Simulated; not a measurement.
**Run report: Ta3N5, single-point calculation**

The run: single-point calculation of Ta3N5 (Cmcm, 16 atoms in the cell). Method and program: DFT, dielectric-dependent PBE0 (fraction 1/eps_inf of PBE), plane waves, PAW, no spin polarisation.

The structure derives from an entry of the Crystallography Open Database. The geometry comes from this level: r2SCAN.

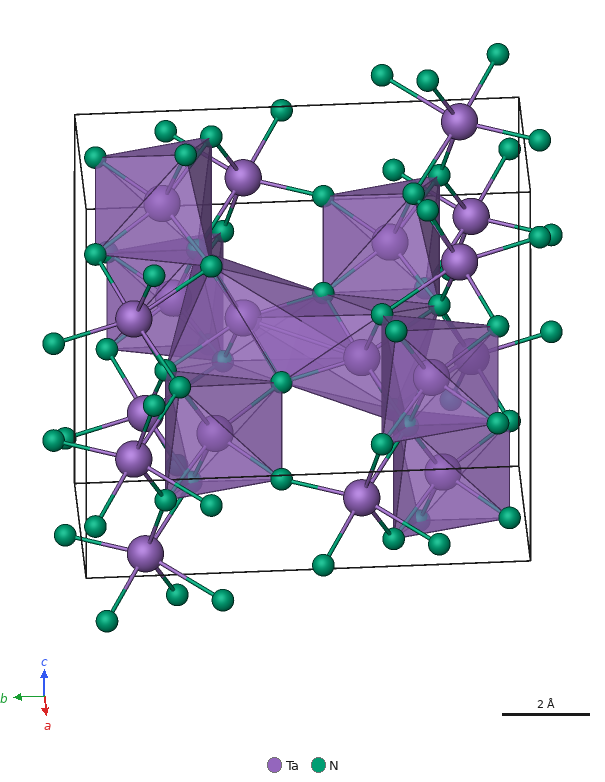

Fig. 1: The input geometry (polyhedral view of the cell 2 times as large as that of the calculation, set on its symmetry axes, seen at an oblique angle; polyhedra are completed across the faces of the cell).

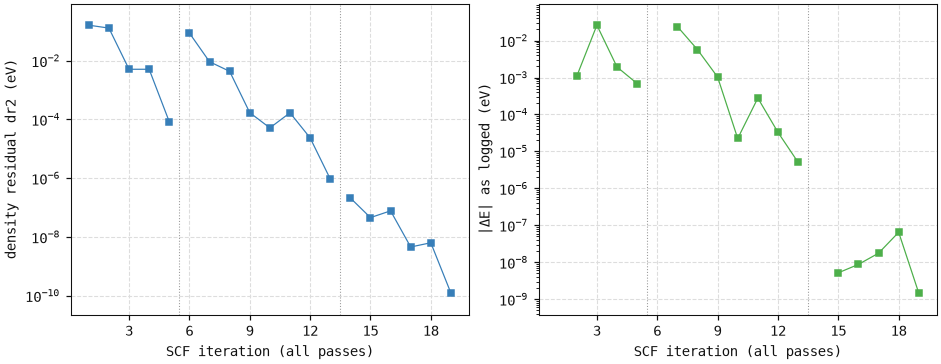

Fig. 2: Convergence of the self-consistent field: density residual dr2 and size of the energy change against the SCF iteration. The run starts with a semilocal functional; after that each stretch between dotted lines is one SCF of the hybrid functional between two exact rebuilds of the exchange operator by the outer loop. Early passes are stopped at a loose threshold. The passes take 5, 8 and 6 iterations.

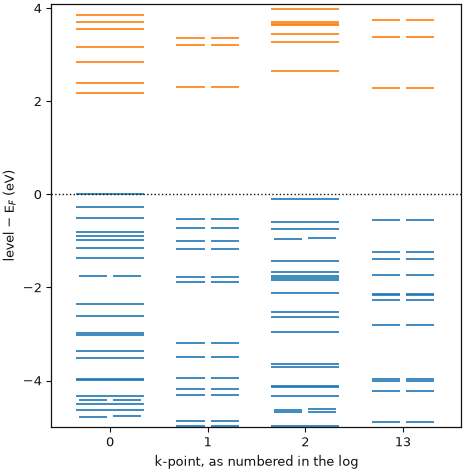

Fig. 3: Kohn–Sham levels near the Fermi level (dotted) at the few k-points that the log prints; levels within 0.02 eV of each other stand side by side. Among these points the highest filled and lowest empty levels are 2.17 eV apart; the gap on the full mesh, 1.93 eV, has an edge at a point that isn't printed.

The input that produced these results follows, with the program's output.

**Input file**
```yaml
crystal:
  lattice:
    - [1.936181376, -5.1301630541, 0.0]
    - [1.936181376, 5.1301630541, 0.0]
    - [0.0, 0.0, 10.2972280335]
  atoms:
    - { symbol: Ta, position: [0.8032532813, 0.1967467187, 0.25] }
    - { symbol: Ta, position: [0.1967467187, 0.8032532813, 0.75] }
    - { symbol: Ta, position: [0.8666648803, 0.1333351197, 0.5599947404] }
    - { symbol: Ta, position: [0.1333351197, 0.8666648803, 0.0599947404] }
    - { symbol: Ta, position: [0.1333351197, 0.8666648803, 0.4400052596] }
    - { symbol: Ta, position: [0.8666648803, 0.1333351197, 0.9400052596] }
    - { symbol: "N", position: [0.2369586179, 0.7630413821, 0.25] }
    - { symbol: "N", position: [0.7630413821, 0.2369586179, 0.75] }
    - { symbol: "N", position: [0.9530138634, 0.0469861366, 0.1187350852] }
    - { symbol: "N", position: [0.0469861366, 0.9530138634, 0.6187350852] }
    - { symbol: "N", position: [0.0469861366, 0.9530138634, 0.8812649148] }
    - { symbol: "N", position: [0.9530138634, 0.0469861366, 0.3812649148] }
    - { symbol: "N", position: [0.6920968297, 0.3079031703, 0.0740770239] }
    - { symbol: "N", position: [0.3079031703, 0.6920968297, 0.5740770239] }
    - { symbol: "N", position: [0.3079031703, 0.6920968297, 0.9259229761] }
    - { symbol: "N", position: [0.6920968297, 0.3079031703, 0.4259229761] }
  host: atoms
kpoints:
  mp_grid: { grid: [4, 4, 2] }
  band_path:
    path:
      - [0.0, 0.0, 0.0]
      - [-0.5, 0.5, 0.0]
      - [-0.2856098175, 0.7143901825, 0.0]
      - [0.2856098175, 0.2856098175, 0.0]
      - [0.0, 0.0, 0.5]
      - [0.2856098175, 0.2856098175, 0.5]
      - [-0.2856098175, 0.7143901825, 0.5]
      - [-0.5, 0.5, 0.5]
      - [0.0, 0.5, 0.0]
      - [0.140625, 0.140625, 0.0]
      - [-0.3, 0.3, 0.0]
    npoints: 1
hamiltonian:
  xc:
    exchange: pbe
    correlation: pbe
    exx: { coeff: inverse_dielectric }
scf:
  occupations: { method: fixed }
  n_extra_bands: 8
output:
  forces: true
  stress: true
  eigenvalues: true
```

Launch command:
```bash
dft run input.yaml --threads 8 --pin off --max-ram 20275MiB --backend cpu --events-out ev --progress --plain --runs-dir out
```

**Log**
```
Warning: output.stress: scf.convergence.dr2_threshold = 1e-7 eV (the SCF's general default) is looser than the 1.6e-9 eV advised for a printed stress (1e-10 eV for each atom of the cell: 16). What an SCF threshold leaves in a stress goes as its square root, and in the free energy as the threshold itself, and one threshold admits the most on a small cell: of the crystals measured, under no hybrid functional and no lock of the moments, on runs that ended without the residual-converged pass, on stresses that held no estimate of that error, the worst erred by over 100 MPa in a component at 1e-7 eV an atom and by under 5 at 1e-10. Set scf.convergence.dr2_threshold to 1.6e-9 eV or tighter. The threshold is an SCF's pass mark: one that does not reach it within its budget of iterations ends unconverged, or closes short of it on a stop that the run arms, and scf.convergence.dr2_threshold's page says what that costs each kind of run
Warning: output.stress: scf.exx.energy_threshold = 1e-6 eV is looser than the 1.6e-7 eV advised for a stress under a hybrid functional (1e-8 eV for each atom of the cell: 16). Every SCF of the exchange loop can meet its threshold on dr2 while the loop round them stops early: no threshold on dr2 bounds what that leaves in the stress. Set scf.exx.energy_threshold to 1.6e-7 eV or tighter. The threshold is the loop's pass mark: a loop that does not reach it within its budget of cycles ends unconverged, and scf.exx.energy_threshold's page has the law
scf.n_extra_bands = 8 over 64 filled bands (N_el = 128.0): the run solves 72 bands
the fraction of exact exchange is that of a crystal of Ta6N10
Engine: dft, aarch64-unknown-linux-gnu
Pseudopotentials: kind: paw
Pseudopotential: Ta, paw, valence charge 13, recommended cutoff 420 eV (normal), Ta.paw
Pseudopotential: N, paw, valence charge 5, recommended cutoff 420 eV (normal), N.paw
Functional definition: unnamed
  parameter a_1 = 0.25
  exchange = (1 - a_1)*pbe_x + a_1*exact_x
  correlation = pbe_c
  a weight of exact exchange comes from the crystal, and the text's number only plans the run
Solving k-mesh 4×4×2 for the fraction of exact exchange
ε∞ on k-mesh 4×4×2 of a primitive cell, without crystal.supercell, crystal.defects and total_charge: xx 10.8622, yy 10.6182, zz 10.0411; 3/Tr ε∞, of that cell with its empty space = 0.09517301532403917; solved inside the basis of its states, on 14×14×6 points, each entry to 0.0609, at a least direct gap of 1.500 eV
davidson cushion auto → on  (no smearing: the cushion is to keep the highest requested band from converging to the state above it; pin scf.eigensolver.cushion to override)
Crystal: 16 atoms, lattice volume = 204.563 Å³
Basis set: ecut = 420 eV, 4005 PW (Γ), exchange–correlation on 80×80×144 points (8 copies of the dense FFT grid, shifted against one another)
Bands: 72, of which v1, the nominal top of the filled ones, is band 64 counted from 1 (63 counted from 0)
Symmetry: 8 space group operations
Space group: Cmcm (ITA 63), of the structure as read, at distance tolerance 5.9e-5 Å
k-points: 14 of 32
Non-local potential: Ta, projectors of the file, l = 0: 3, l = 1: 2, l = 2: 2, l = 3: 1
Non-local potential: N, projectors of the file, l = 0: 2, l = 1: 2, l = 2: 1
PAW form: soft (Blöchl's): semilocal exchange-correlation on the pseudo side does not see the compensation charge
PAW frozen core: Ta, regenerated for the run's functional, and the local potential with it (the file was generated under x = pbe(κ = 0.804, μ = 0.2195149727645171), c = pbe(β = 0.06672455060314922))
PAW frozen core: N, regenerated for the run's functional, and the local potential with it (the file was generated under x = pbe(κ = 0.804, μ = 0.2195149727645171), c = pbe(β = 0.06672455060314922))
PAW one-centre angular grid: Ta, 590 points (default); XC on 64 Gauss nodes
PAW one-centre angular grid: N, 110 points (default); XC on 64 Gauss nodes
Initial density: superposition of atomic densities (neutral atoms: chi_scale 0, normalization atom), corrected by the library's trained network
Initial wavefunctions: pseudopotential atomic-orbital guess
Functional: x = pbe(κ = 0.804, μ = 0.2195149727645171), c = pbe(β = 0.06672455060314922), warm-up for x = 0.9048269846759608 pbe(κ = 0.804, μ = 0.2195149727645171) + 0.09517301532403917 exact, c = pbe(β = 0.06672455060314922)
SCF iter   1: F=—  HF=-63450.145992 eV  |F-HF|=—  |Δ(HF+E_count)|=         —  Δρ=8.85e-3  dr2=1.62e-1  ethr=1.77e-3  ⟨swp⟩=5.2  Hψ=4442  notcnv=0
preconditioner: auto → none  [insulator: Δε(μ)=1.433 eV  Ē_g=8.655 eV  n_scr=56 (ndim 8)  ℏωp=23.2 eV  f_vac=0.061]
SCF iter   2: F=—  HF=-63450.147083 eV  |F-HF|=—  |Δ(HF+E_count)|=   1.09e-3  Δρ=7.86e-3  dr2=1.29e-1  ethr=1.26e-4  ⟨swp⟩=4.1  Hψ=3031  notcnv=0  defer=1
iter 3 solved again at ethr=3.92e-6 eV; its pass at ethr=1.01e-4 eV (dr2=5.02e-3 eV) is discarded
SCF iter   3: F=—  HF=-63450.120996 eV  |F-HF|=—  |Δ(HF+E_count)|=   2.61e-2  Δρ=2.37e-3  dr2=5.10e-3  ethr=3.92e-6  ⟨swp⟩=3.0  Hψ=5147  notcnv=0
SCF iter   4: F=—  HF=-63450.122929 eV  |F-HF|=—  |Δ(HF+E_count)|=   1.93e-3  Δρ=1.49e-3  dr2=5.11e-3  ethr=3.92e-6  ⟨swp⟩=3.9  Hψ=2870  notcnv=0
SCF iter   5: F=-63450.122313 eV  HF=-63450.122243 eV  |F-HF|=7.05e-5  |Δ(HF+E_count)|=   6.86e-4  Δρ=3.31e-4  dr2=8.34e-5  ethr=3.92e-6  ⟨swp⟩=3.1  Hψ=2536  notcnv=0
SCF 1 stopped early in 5 iterations: F = -63450.122313 eV  dr2 = 8.34e-5
  greatest PAW one-centre occupation: 0.999 electrons in one spin orbital (limit 2), on the Ta atom at site 5 (counted from 0), in its partial waves of l = 0
Initial density: handed on by an earlier stage of this run
Initial wavefunctions: those handed on with the density
Functional: x = 0.9048269846759608 pbe(κ = 0.804, μ = 0.2195149727645171) + 0.09517301532403917 exact, c = pbe(β = 0.06672455060314922)
Frozen-core exchange: fock
SCF iter   1: F=—  HF=-63445.898900 eV  |F-HF|=—  |Δ(HF+E_count)|=         —  Δρ=5.23e-3  dr2=8.76e-2  ethr=6.51e-7  ⟨swp⟩=7.9  Hψ=5775  notcnv=0
preconditioner: auto → none  [insulator: Δε(μ)=2.019 eV  Ē_g=9.568 eV  n_scr=56 (ndim 8)  ℏωp=23.2 eV  f_vac=0.062]
SCF iter   2: F=—  HF=-63445.874891 eV  |F-HF|=—  |Δ(HF+E_count)|=   2.40e-2  Δρ=2.08e-3  dr2=9.23e-3  ethr=6.51e-7  ⟨swp⟩=5.0  Hψ=4431  notcnv=0
SCF iter   3: F=—  HF=-63445.880585 eV  |F-HF|=—  |Δ(HF+E_count)|=   5.69e-3  Δρ=1.33e-3  dr2=4.35e-3  ethr=6.51e-7  ⟨swp⟩=5.0  Hψ=3727  notcnv=0
SCF iter   4: F=—  HF=-63445.879551 eV  |F-HF|=—  |Δ(HF+E_count)|=   1.03e-3  Δρ=3.08e-4  dr2=1.70e-4  ethr=6.51e-7  ⟨swp⟩=4.0  Hψ=3378  notcnv=0
SCF iter   5: F=—  HF=-63445.879528 eV  |F-HF|=—  |Δ(HF+E_count)|=   2.24e-5  Δρ=1.45e-4  dr2=5.14e-5  ethr=1.05e-7  ⟨swp⟩=3.4  Hψ=2785  notcnv=0
SCF iter   6: F=—  HF=-63445.879806 eV  |F-HF|=—  |Δ(HF+E_count)|=   2.78e-4  Δρ=2.32e-4  dr2=1.68e-4  ethr=2.87e-8  ⟨swp⟩=4.1  Hψ=3064  notcnv=0
SCF iter   7: F=—  HF=-63445.879773 eV  |F-HF|=—  |Δ(HF+E_count)|=   3.29e-5  Δρ=8.57e-5  dr2=2.36e-5  ethr=2.87e-8  ⟨swp⟩=4.0  Hψ=2907  notcnv=0
SCF iter   8: F=-63445.879767 eV  HF=-63445.879768 eV  |F-HF|=6.50e-7  |Δ(HF+E_count)|=   5.08e-6  Δρ=1.56e-5  dr2=9.41e-7  ethr=1.83e-8  ⟨swp⟩=3.0  Hψ=2472  notcnv=0
SCF 2 stopped early in 8 iterations: F = -63445.879767 eV  dr2 = 9.41e-7
  Residual-converged pass: ⟨swp⟩=4.0  Hψ=3465  notcnv=0  max |occ|·‖R‖ = 6.2e-6 eV (tolerance 6.7e-6 eV)  dr2=8.61e-7  dr2_onsite=1.58e-8  max |Δocc| = 0.0e0
hybrid outer 1: dexx = +7.350e-3 eV, tail = 4.13e-6 eV
Frozen-core exchange: fock
SCF iter   1: F=—  HF=-63445.879710 eV  |F-HF|=—  |Δ(HF+E_count)|=         —  Δρ=1.29e-5  dr2=2.11e-7  ethr=1.61e-8  ⟨swp⟩=3.6  Hψ=2422  notcnv=0
preconditioner: auto → none  [insulator: Δε(μ)=1.934 eV  Ē_g=9.501 eV  n_scr=56 (ndim 8)  ℏωp=23.2 eV  f_vac=0.061]
SCF iter   2: F=—  HF=-63445.879710 eV  |F-HF|=—  |Δ(HF+E_count)|=   5.18e-9  Δρ=6.65e-6  dr2=4.52e-8  ethr=1.62e-10  ⟨swp⟩=4.6  Hψ=3456  notcnv=0
SCF iter   3: F=—  HF=-63445.879710 eV  |F-HF|=—  |Δ(HF+E_count)|=   8.75e-9  Δρ=3.62e-6  dr2=7.68e-8  ethr=3.30e-11  ⟨swp⟩=4.1  Hψ=3026  notcnv=0
SCF iter   4: F=—  HF=-63445.879710 eV  |F-HF|=—  |Δ(HF+E_count)|=   1.76e-8  Δρ=9.59e-7  dr2=4.51e-9  ethr=3.30e-11  ⟨swp⟩=3.9  Hψ=2763  notcnv=0
SCF iter   5: F=—  HF=-63445.879711 eV  |F-HF|=—  |Δ(HF+E_count)|=   6.48e-8  Δρ=1.52e-6  dr2=6.29e-9  ethr=3.50e-12 (applied; sched 1.83e-12)  ⟨swp⟩=5.9  Hψ=3676  notcnv=0  defer=3
SCF iter   6: F=-63445.879711 eV  HF=-63445.879711 eV  |F-HF|=2.91e-11  |Δ(HF+E_count)|=   1.46e-9  Δρ=2.05e-7  dr2=1.21e-10  ethr=2.65e-12 (applied; sched 1.83e-12)  ⟨swp⟩=3.3  Hψ=2859  notcnv=0
SCF 3 converged in 6 iterations: F = -63445.879711 eV  dr2 = 1.21e-10
  Residual-converged pass: ⟨swp⟩=3.0  Hψ=2398  notcnv=0  max |occ|·‖R‖ = 1.0e-6 eV (tolerance 1.1e-6 eV)  dr2=1.18e-10  dr2_onsite=2.04e-12  max |Δocc| = 0.0e0
hybrid outer 2: dexx = +7.678e-8 eV, tail = 4.06e-10 eV, Δε = 4.03e-4 eV (about 3.97e-6 eV left of the loop's levels), ΔF = 8.44e-4 eV/Å (tail 1.21e-4)
the search or the solves at the SCF's close seem to have found levels that the self-consistency loop had missed (the run counts 1). By its estimate they hold under 1e-12 electrons; where the run keeps them, the occupations were computed again with them
NSCF: frozen V_eff on 11 k-points
hybrid SCF converged: 2 outer / 14 inner (+5 warm-up), last move |dexx| = 7.68e-8 eV, tail = 4.06e-10 eV
Stability not checked: this state was not tested for a lower state beside it, because the functional holds exact exchange (a hybrid, or Hartree-Fock), whose exchange loop this test does not read (fock_operator; see scf.lower_state_search)
Free energy (F): -63445.879711 eV
Frozen-core exchange: fock
Harris-Foulkes:  -63445.879711 eV  (|F-HF|=2.91e-11)
Internal energy: -63445.879711 eV  (E = F + TS)
E sigma→0 (E₀):  -63445.879711 eV
Fermi energy:    11.509896 eV
--- Per-component energies (eV) ---
  E_band       = -1110.826261
  E_kinetic    = 3492.216482
  E_local      = -7459.191331  (includes V_loc(G=0)·N_el)
  E_nonlocal   = 544.266193
  E_hartree    = 2638.066011
  E_xc         = -1744.433329
  E_vxc        = -1813.830357  (∫ρ·V_xc dr)
  E_exx        = -153.991056  (= α·E_x^exact, valence–valence)
  E_paw        = -51658.710048  (= ΣΔE_a)
  E_vpaw       = -842.438944  (= ΣTr[D̂ρ^β])
  E_aug_tail   = 0.001826  (compensation charges beyond the density's cutoff)
  E_ewald      = -9096.234928
  E_core_change = -7.869531  (= ΣΔE_core)
  E_smearing   = -0.000000  (= −TS)
  E_closure    = -0.000000  (closes the sum)
  Σ components = -63445.879711   (vs F -63445.879711, Δ=0.00e0)
--- Forces (eV/Å), atoms counted from 1 ---
  atom   1  Ta    -0.00000000     0.03287908    -0.00000000
  atom   2  Ta     0.00000000    -0.03287908     0.00000000
  atom   3  Ta     0.00000000     0.05135029    -0.03860617
  atom   4  Ta    -0.00000000    -0.05135029    -0.03860617
  atom   5  Ta    -0.00000000    -0.05135029     0.03860617
  atom   6  Ta     0.00000000     0.05135029     0.03860617
  atom   7  N     -0.00000000     0.03780212     0.00000000
  atom   8  N      0.00000000    -0.03780212    -0.00000000
  atom   9  N     -0.00000000    -0.01081675     0.06882058
  atom  10  N      0.00000000     0.01081675     0.06882058
  atom  11  N      0.00000000     0.01081675    -0.06882058
  atom  12  N     -0.00000000    -0.01081675    -0.06882058
  atom  13  N     -0.00000000    -0.00595475     0.01166280
  atom  14  N      0.00000000     0.00595475     0.01166280
  atom  15  N      0.00000000     0.00595475    -0.01166280
  atom  16  N     -0.00000000    -0.00595475    -0.01166280
  max |Σ_I F_I| component: 3.47e-17 eV/Å
--- Stress (GPa, compression-positive) ---
        2.473706      -0.000000       0.000000
       -0.000000       2.223534       0.000000
        0.000000      -0.000000       1.707744
  P = ⅓ Tr σ = 2.1350 GPa (21.350 kbar)
--- Band table (eV; the first three rows and the last of 14) ---
  k-point 0: bands = ["-57.9150", "-57.9143", "-57.7230", "-57.7225", "-57.6977", "-57.6975", "-24.1074", "-24.0866", "-24.0535", "-23.9306", "-23.9252", "-23.9230", "-23.9179", "-23.8808", "-23.7471", "-23.7307", "-23.7096", "-23.7075", "-23.7069", "-23.6908", "-23.6806", "-23.6514", "-23.5854", "-23.5625", "-4.6065", "-3.7115", "-3.5061", "-2.8398", "-2.7162", "-2.6196", "-2.1799", "-2.0977", "-1.8676", "-1.8473", "5.5549", "5.9381", "6.2333", "6.4324", "6.5086", "6.7283", "6.7445", "6.8687", "6.9989", "7.0865", "7.1009", "7.1850", "7.5208", "7.5484", "7.9905", "8.1507", "8.4893", "8.5244", "8.9001", "9.1441", "9.7447", "9.7489", "10.1391", "10.3477", "10.5219", "10.6108", "10.6908", "10.9943", "11.2270", "11.5099", "13.6762", "13.9092", "14.3514", "14.6732", "15.0601", "15.2153", "15.3681", "15.7489"]
  k-point 1: bands = ["-57.9147", "-57.9147", "-57.7228", "-57.7228", "-57.6976", "-57.6976", "-24.0962", "-24.0962", "-24.0167", "-24.0167", "-23.9245", "-23.9245", "-23.8791", "-23.8791", "-23.7204", "-23.7204", "-23.7177", "-23.7177", "-23.6841", "-23.6841", "-23.6820", "-23.6820", "-23.5778", "-23.5778", "-4.3083", "-4.3083", "-3.0800", "-3.0800", "-2.5765", "-2.5765", "-2.0836", "-2.0836", "-1.9452", "-1.9452", "5.9293", "5.9293", "6.0471", "6.0471", "6.5370", "6.5370", "6.6360", "6.6360", "7.1904", "7.1904", "7.3333", "7.3333", "7.5585", "7.5585", "8.0104", "8.0104", "8.3117", "8.3117", "9.6176", "9.6176", "9.7273", "9.7273", "10.3322", "10.3322", "10.5000", "10.5000", "10.7905", "10.7905", "10.9794", "10.9794", "13.8105", "13.8105", "14.7171", "14.7171", "14.8607", "14.8607", "15.7042", "15.7042"]
  k-point 2: bands = ["-57.9143", "-57.9138", "-57.7206", "-57.7205", "-57.6993", "-57.6990", "-24.1070", "-24.0869", "-24.0333", "-23.9844", "-23.9585", "-23.9505", "-23.9345", "-23.8803", "-23.7877", "-23.7565", "-23.7467", "-23.7139", "-23.6942", "-23.6893", "-23.6668", "-23.6464", "-23.5851", "-23.5786", "-4.0892", "-3.2014", "-3.0200", "-2.5514", "-2.5035", "-2.3766", "-2.0935", "-2.0314", "-1.7732", "-1.7582", "5.3725", "5.5499", "5.5786", "6.2037", "6.4399", "6.4489", "6.5327", "6.8285", "6.8315", "6.8866", "6.8871", "7.1868", "7.3721", "7.3994", "7.8025", "7.8582", "8.5474", "8.8655", "8.9868", "9.3923", "9.6631", "9.7162", "9.7573", "9.8418", "10.0738", "10.5586", "10.5757", "10.7636", "10.9217", "11.4107", "14.1683", "14.7826", "14.9560", "15.1473", "15.1691", "15.2021", "15.4932", "15.6524"]
  k-point 13: bands = ["-57.9146", "-57.9146", "-57.7145", "-57.7145", "-57.7059", "-57.7059", "-24.1000", "-24.1000", "-23.9419", "-23.9419", "-23.9283", "-23.9283", "-23.9105", "-23.9105", "-23.7782", "-23.7782", "-23.7459", "-23.7459", "-23.6544", "-23.6544", "-23.6303", "-23.6303", "-23.6114", "-23.6114", "-3.8894", "-3.8894", "-3.2104", "-3.2104", "-2.6904", "-2.6904", "-2.4211", "-2.4211", "-1.8452", "-1.8452", "5.7172", "5.7172", "6.0361", "6.0361", "6.3702", "6.3702", "6.6249", "6.6249", "7.2943", "7.2943", "7.4917", "7.4917", "7.5528", "7.5528", "8.6947", "8.6947", "9.2323", "9.2323", "9.3429", "9.3429", "9.3647", "9.3647", "9.7679", "9.7679", "10.1165", "10.1165", "10.2753", "10.2753", "10.9489", "10.9489", "13.7949", "13.7949", "14.8928", "14.8928", "15.2447", "15.2447", "15.7286", "15.7286"]
```

**Key numbers**

```json
{"quantity": "outcome", "value": "converged"}
{"quantity": "space group (tolerance 0.01 Å)", "value": "Cmcm (63)"}
{"quantity": "electrons treated", "value": "128"}
{"quantity": "free energy", "value": "−63445.8797 eV"}
{"quantity": "Fermi energy", "value": "11.510 eV"}
{"quantity": "gap on the k-point mesh", "value": "1.93 eV"}
{"quantity": "pressure", "value": "2.13 GPa"}
{"quantity": "largest force (length of the vector)", "value": "0.070 eV/Å"}
{"quantity": "hardware", "value": "8 threads of Arm Neoverse V2, 24 GiB of memory available, shared host"}
{"quantity": "wall time", "value": "4.1 min (CPU time 31 min)"}
{"quantity": "peak memory", "value": "4.7 GiB"}
```

The program warns: the exchange loop's threshold is looser than advised for the stress; the SCF threshold is looser than advised for the printed stress. Spin–orbit coupling is left out, which matters for Ta.
